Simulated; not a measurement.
Run report: W$_{9}$Si, single-point calculation

W$_{9}$Si (slab, 10 atoms in the cell), computed with DFT PBE, scalar-relativistic, plane waves, PAW, no spin polarisation.

The structure derives from an entry of the Crystallography Open Database. It belongs to a series of runs on one base structure; here: Si at a top W site, density for the difference. Figures and captions count atoms from 1; the log counts them from 0 in places.

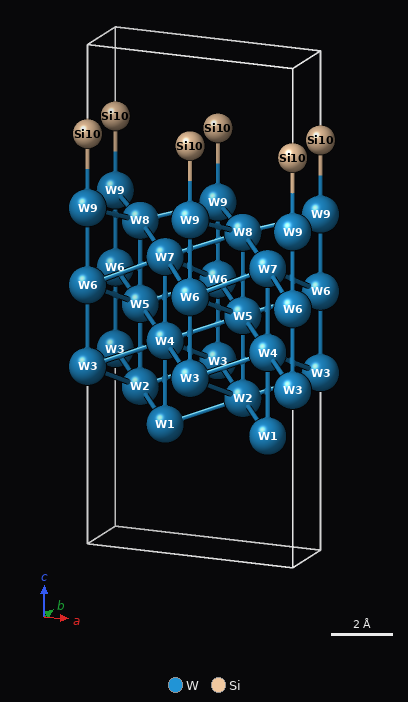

Figure 1. The input geometry (ball-and-stick view of the 2 × 1 repeat of the cell, with the vacuum cut short, seen slightly off an axis; atoms are numbered from 1 in the order of the input).

The input
```yaml
crystal:
  lattice:
    - [4.51784665, 0.0, 0.0]
    - [-2.25892332, 3.91256997, 0.0]
    - [0.0, 0.0, 27.1176125736]
  atoms:
    - { symbol: W, position: [0.6666666663, 0.3333333329, 0.3134494225] }
    - { symbol: W, position: [0.3333333329, 0.6666666666, 0.3474569013] }
    - { symbol: W, position: [0.0, 0.0, 0.3814643707] }
    - { symbol: W, position: [0.6666666663, 0.3333333329, 0.4154718496] }
    - { symbol: W, position: [0.3333333329, 0.6666666666, 0.4486656801] }
    - { symbol: W, position: [0.0, 0.0, 0.4810557742] }
    - { symbol: W, position: [0.6666666663, 0.3333333329, 0.5182917934] }
    - { symbol: W, position: [0.3333333329, 0.6666666666, 0.5506022655] }
    - { symbol: W, position: [0.0, 0.0, 0.5753813022] }
    - { symbol: Si, position: [0.0, 0.0, 0.6660400016] }
basis:
  ecutwfc: 420.0
  fft_grid_basis: typed
kpoints:
  mp_grid: { grid: [9, 9, 1] }
hamiltonian:
  xc: pbe
  pseudopotentials: { kind: paw }
scf:
  occupations: { method: gaussian, width: 0.1 }
output:
  forces: true
  eigenvalues: true
  write_density: true
  volumetric_format: npy
  bader: true
efield:
  axis: 3
  dipole_correction: true
  ramp_width: 0.04
checkpoint:
  read: start.run
  write: ck
  compress: false
  write_wavefunctions: false
  write_every: 100000
```

Launch command:
```bash
dft run input.yaml --threads 2 --pin off --max-ram 4423MiB --backend cpu --events-out ev --progress --plain --runs-dir out
```

Log
```
Warning: checkpoint.read: spin treatment differs: saved collinear, current unpolarized; the saved charge density seeds this run and the saved magnetisation is not carried: this deck is unpolarised; the saved density holds an absolute magnetisation of 1.1e-4 μB; saved orbitals and DFT+U occupations are not carried; the saved PAW projector densities are carried summed over spin
Engine: dft, x86_64-unknown-linux-gnu
Pseudopotentials: kind: paw
Pseudopotential: W, paw, valence charge 14, recommended cutoff 420 eV (normal), W.paw
Pseudopotential: Si, paw, valence charge 4, recommended cutoff 420 eV (normal), Si.paw
Functional definition: PBE
  parameter kappa = 0.804
  parameter beta = 0.06672455060314922
  exchange = pbe_x(kappa = kappa, mu = beta*pi^2/3)
  correlation = pbe_c(beta = beta)
Crystal: 10 atoms, lattice volume = 479.342 Å³
Basis set: ecut = 420 eV, 9349 PW (Γ), exchange–correlation on 64×64×384 points (8 copies of the dense FFT grid, shifted against one another)
Bands: 78, of which v1, the nominal top of the filled ones, is band 65 counted from 1 (64 counted from 0)
Symmetry: 6 space group operations
Space group: P3m1 (ITA 156), of the structure as read, at distance tolerance 7.8e-5 Å
k-points: 12 of 81 (time reversal used)
Non-local potential: W, projectors of the file, l = 0: 3, l = 1: 2, l = 2: 2, l = 3: 1
Non-local potential: Si, projectors of the file, l = 0: 2, l = 1: 2, l = 2: 2
PAW form: soft (Blöchl's): semilocal exchange-correlation on the pseudo side does not see the compensation charge
PAW one-centre angular grid: W, 590 points (default); XC on 64 Gauss nodes
PAW one-centre angular grid: Si, 110 points (default); XC on 64 Gauss nodes
Initial density: read from a saved state, or passed on in memory by an earlier SCF of this step, an earlier step, the calling program or the single point that the run made first
Initial wavefunctions: pseudopotential atomic-orbital guess
Functional: x = pbe(κ = 0.804, μ = 0.2195149727645171), c = pbe(β = 0.06672455060314922)
iter 1 solved again at ethr=1.82e-6 eV; its pass at ethr=3.10e-3 eV (dr2=2.37e-3 eV) is discarded
SCF iter   1: F=—  HF=-94089.084038 eV  |F-HF|=—  |Δ(HF+E_count)|=         —  Δρ=1.33e-6  dr2=3.08e-8  ethr=1.82e-6  p=-0.109 e·Å  D=-4.12e-2 V/Å  ΔV_dip=1.12 eV  dr2_dipole=7.21e-9  V_vac-E_F(+/−)=5.11/4.00 eV  ⟨swp⟩=4.4  Hψ=7019  notcnv=0
efield: sawtooth ramp at fractional position 0.9800 (handed on by an earlier solve), width 0.0400; the density the first Hamiltonian is built on has a dipole p = -0.109 e·Å; the dipole correction subtracts the counter field D = -4.12e-2 V/Å, which shifts the + side's vacuum level by +1.12 eV against the − side's; the planar-averaged density in the ramp window peaks in size at 2.6e-6 e/Å³
eigensolver tolerance schedule: the retry pair's looser diagonalisation over-reported the residual by 76925.32 of it (diagonalisation noise at an unbounded share of the residual, at the tolerance the schedule requests for it); recorded, not acted on — ethr = c·dr2/N_el stays at c = 1.0e-1
preconditioner: auto → LDOS  [metal: Δε(μ)=0.024 eV  Ē_g=4.280 eV  σ=0.100 eV  W_gap=0.14  n_scr=96 (ndim 8)  ℏωp=12.9 eV  f_vac=0.542  D(μ)=9.02/eV (n_scr^D=56)  β→1.0]
SCF iter   2: F=—  HF=-94089.084802 eV  |F-HF|=—  |Δ(HF+E_count)|=   7.64e-4  Δρ=1.87e-6  dr2=4.38e-8  ethr=2.37e-11  p=-0.109 e·Å  D=-4.12e-2 V/Å  ΔV_dip=1.12 eV  dr2_dipole=1.15e-10  V_vac-E_F(+/−)=5.11/4.00 eV  ⟨swp⟩=16.5  Hψ=6096  notcnv=0
SCF iter   3: F=-94089.084802 eV  HF=-94089.084802 eV  |F-HF|=8.56e-9  |Δ(HF+E_count)|=   3.36e-9  Δρ=6.15e-7  dr2=6.97e-9  ethr=2.37e-11  p=-0.109 e·Å  D=-4.12e-2 V/Å  ΔV_dip=1.12 eV  dr2_dipole=3.05e-9  V_vac-E_F(+/−)=5.11/4.00 eV  ⟨swp⟩=3.0  Hψ=3003  notcnv=0
SCF 1 converged in 3 iterations: F = -94089.084802 eV  dr2 = 6.97e-9
  greatest PAW one-centre occupation: 1.000 electrons in one spin orbital (limit 2), on the W atom at site 1 (counted from 0), in its partial waves of l = 0
SCF converged after 3 iterations
Free energy (F): -94089.084802 eV
Harris-Foulkes:  -94089.084802 eV  (|F-HF|=8.56e-9)
Internal energy: -94089.039701 eV  (E = F + TS)
E sigma→0 (E₀):  -94089.062252 eV
Entropy (-TS):   -0.045101 eV (-4.510 meV/atom)
Fermi energy:    3.974160 eV
Dipole field:    D = -0.041187 V/Å  (p = -0.109105 e·Å, saw-weighted, corrected)
Work function:   Φ+ = 5.1136 eV   Φ− = 3.9967 eV
Levels:          The Fermi level and band energies are counted from a zero that moves with the ramp; work functions are not
--- Per-component energies (eV) ---
  E_band       = -3032.202697
  E_kinetic    = 4059.870757
  E_local      = -185892.671388  (includes V_loc(G=0)·N_el)
  E_nonlocal   = 38.024895
  E_hartree    = 91034.081828
  E_xc         = -2440.822295
  E_vxc        = -2173.327799  (∫ρ·V_xc dr)
  E_paw        = -77573.989126  (= ΣΔE_a)
  E_vpaw       = -1125.660496  (= ΣTr[D̂ρ^β])
  E_aug_tail   = -0.000549  (compensation charges beyond the density's cutoff)
  E_efield     = 0.002247  (sawtooth field / dipole correction)
  E_vefield    = -6.574127  (∫n·V_field dr)
  E_ewald      = 76686.463930
  E_smearing   = -0.045101  (= −TS)
  E_closure    = 0.000000  (closes the sum)
  Σ components = -94089.084802   (vs F -94089.084802, Δ=0.00e0)
--- Forces (eV/Å), atoms counted from 1 ---
  atom   1  W      0.00000000    -0.00000000     2.64866093
  atom   2  W     -0.00000000    -0.00000000    -0.07462149
  atom   3  W     -0.00000000     0.00000000    -1.04051611
  atom   4  W     -0.00000000     0.00000000    -1.57021391
  atom   5  W      0.00000000     0.00000000     0.00538094
  atom   6  W      0.00000000     0.00000000     0.00486176
  atom   7  W      0.00000000     0.00000000     0.01355977
  atom   8  W      0.00000000     0.00000000     0.02506054
  atom   9  W     -0.00000000    -0.00000000     0.00149801
  atom  10  Si     0.00000000     0.00000000    -0.01368537
  max |Σ_I F_I| component: 1.49e-5 eV/Å
--- Band table (eV; the first three rows and the last of 12) ---
  k-point 0: bands = ["-70.0428", "-69.9952", "-69.9753", "-69.9038", "-69.8865", "-69.8197", "-69.6553", "-69.6425", "-69.3723", "-34.5521", "-34.5521", "-34.5463", "-34.5025", "-34.5025", "-34.4825", "-34.4158", "-34.4040", "-34.4040", "-34.2307", "-34.2169", "-34.2169", "-34.1035", "-34.1035", "-34.0687", "-33.9552", "-33.9539", "-33.9539", "-33.9251", "-33.7627", "-33.7627", "-33.7480", "-33.6151", "-33.6151", "-33.4719", "-33.3734", "-33.3734", "-4.7627", "-3.3228", "-2.5375", "-1.1095", "-1.1095", "-0.8263", "0.1285", "0.1285", "0.4658", "0.7673", "0.9748", "0.9748", "1.1108", "1.1108", "1.1494", "1.3752", "1.3752", "1.9660", "1.9881", "1.9881", "2.3877", "2.3877", "2.8472", "2.8870", "2.8870", "3.0691", "3.0691", "3.4285", "3.7602", "4.3986", "4.5059", "4.5059", "5.5613", "5.5613", "6.1452", "6.1452", "6.2940", "6.2940", "6.3518", "6.7675", "6.7675", "6.9730"]
  k-point 1: bands = ["-70.0392", "-69.9941", "-69.9752", "-69.9044", "-69.8875", "-69.8214", "-69.6548", "-69.6436", "-69.3734", "-34.6191", "-34.6010", "-34.5669", "-34.5008", "-34.4822", "-34.4689", "-34.4137", "-34.3894", "-34.3703", "-34.2486", "-34.2065", "-34.1823", "-34.0938", "-34.0910", "-34.0568", "-33.9632", "-33.9465", "-33.9323", "-33.9140", "-33.7780", "-33.7625", "-33.7411", "-33.6357", "-33.6137", "-33.4715", "-33.3903", "-33.3714", "-4.5814", "-3.2226", "-2.4635", "-1.0155", "-1.0011", "-0.8780", "-0.0348", "0.2114", "0.3293", "0.4672", "0.8317", "0.8410", "0.9087", "1.2521", "1.2547", "1.3719", "1.8335", "1.9088", "2.0402", "2.1435", "2.3583", "2.4144", "2.7293", "2.9412", "3.0656", "3.1622", "3.2971", "3.4854", "3.7155", "4.3981", "4.4529", "4.5069", "5.4374", "5.4860", "5.7711", "5.9385", "6.3041", "6.3287", "6.4041", "6.5182", "6.6142", "6.7521"]
  k-point 2: bands = ["-70.0293", "-69.9918", "-69.9747", "-69.9071", "-69.8895", "-69.8257", "-69.6537", "-69.6462", "-69.3761", "-34.7024", "-34.6544", "-34.5993", "-34.5337", "-34.5129", "-34.4787", "-34.3801", "-34.3572", "-34.2957", "-34.2440", "-34.1784", "-34.1458", "-34.1006", "-34.0588", "-34.0207", "-33.9697", "-33.9279", "-33.9125", "-33.8681", "-33.8176", "-33.7628", "-33.7395", "-33.6700", "-33.6101", "-33.4763", "-33.4244", "-33.3663", "-4.0648", "-2.9699", "-2.2344", "-0.9928", "-0.7583", "-0.6855", "-0.4518", "0.0011", "0.0814", "0.4497", "0.5302", "0.7384", "1.0362", "1.1664", "1.3232", "1.4470", "1.9333", "2.0810", "2.0962", "2.1859", "2.4450", "2.4749", "2.6926", "3.0683", "3.2709", "3.4108", "3.4580", "3.6600", "3.7944", "4.3496", "4.4918", "4.6867", "5.0027", "5.0367", "5.4192", "5.4705", "5.9064", "6.0225", "6.1259", "6.1534", "6.4111", "6.6192"]
  k-point 11: bands = ["-69.9962", "-69.9920", "-69.9702", "-69.9229", "-69.8907", "-69.8366", "-69.6531", "-69.6505", "-69.3830", "-34.7355", "-34.6788", "-34.6770", "-34.5722", "-34.5685", "-34.5661", "-34.3449", "-34.3350", "-34.2476", "-34.2268", "-34.1743", "-34.0966", "-34.0504", "-34.0452", "-33.9954", "-33.9735", "-33.9362", "-33.8703", "-33.8597", "-33.7770", "-33.7331", "-33.6862", "-33.6831", "-33.6390", "-33.5436", "-33.4402", "-33.3421", "-2.6027", "-1.6141", "-1.5916", "-1.5076", "-0.9962", "-0.7835", "-0.5021", "-0.2413", "0.2172", "0.3308", "0.9086", "1.2389", "1.3952", "1.4639", "1.5695", "1.5828", "1.8010", "1.8313", "1.9459", "2.1989", "2.1997", "2.2579", "2.6805", "3.0571", "3.0717", "3.1675", "3.2232", "3.3314", "3.6668", "3.7596", "3.9016", "4.5463", "4.7227", "4.8043", "4.9596", "5.0057", "5.2824", "5.6062", "5.6064", "5.6320", "6.0655", "6.1923"]
--- Bader charges: 10 sites ---
  site symbol  charge [e]  shift [e]
     0      W     -0.0710     0.0000
     1      W     -0.1672     0.0000
     2      W      0.1378     0.0000
     3      W      0.1023     0.0000
     4      W      0.0426     0.0000
     5      W      0.0473     0.0000
     6      W      0.1551     0.0000
     7      W     -0.1079     0.0000
     8      W     -0.1851     0.0005
     9     Si      0.0461     0.0005
  estimated error of the sums over rays = 9.8e-4 e
```

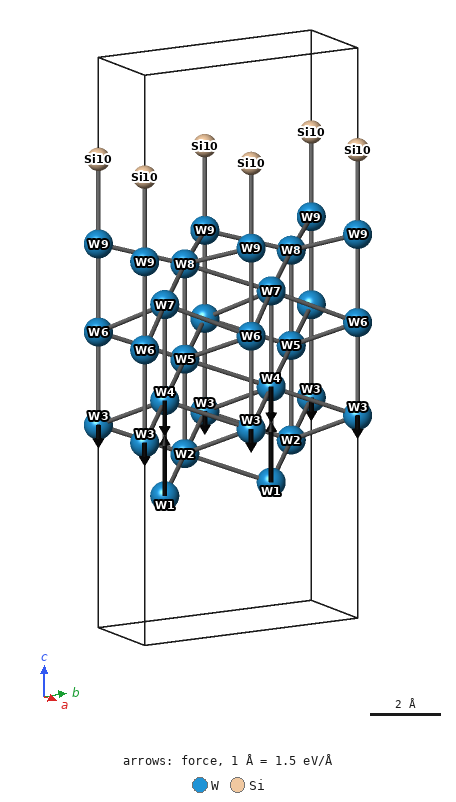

Figure 2. Forces on the atoms as black arrows (ball-and-stick view of the 1 × 2 repeat of the cell, with the vacuum cut short, seen slightly off an axis; atoms are numbered from 1 in the order of the input); the smallest are left out. The largest act on W1 (2.65 eV/Å); W4 (1.57 eV/Å); W3 (1.04 eV/Å). The geometry is not a stationary point of this energy.

Results in brief

```csv
quantity,value
outcome,converged
electrons treated,130
free energy,−94089.0848 eV
"work function, top face",5.11 eV
"work function, bottom face",4.00 eV
Fermi energy,3.974 eV
gap on the k-point mesh,none (metallic)
work function (upper face),5.11 eV
largest force (length of the vector),2.649 eV/Å
hardware,"2 threads of Intel Xeon @ 2.50GHz (Skylake/Cascade Lake), 64 GiB of memory available, shared host"
wall time,2 min (CPU time 4 min)
peak memory,0.94 GiB
```

Notes

Spin–orbit coupling is left out, which matters for W.
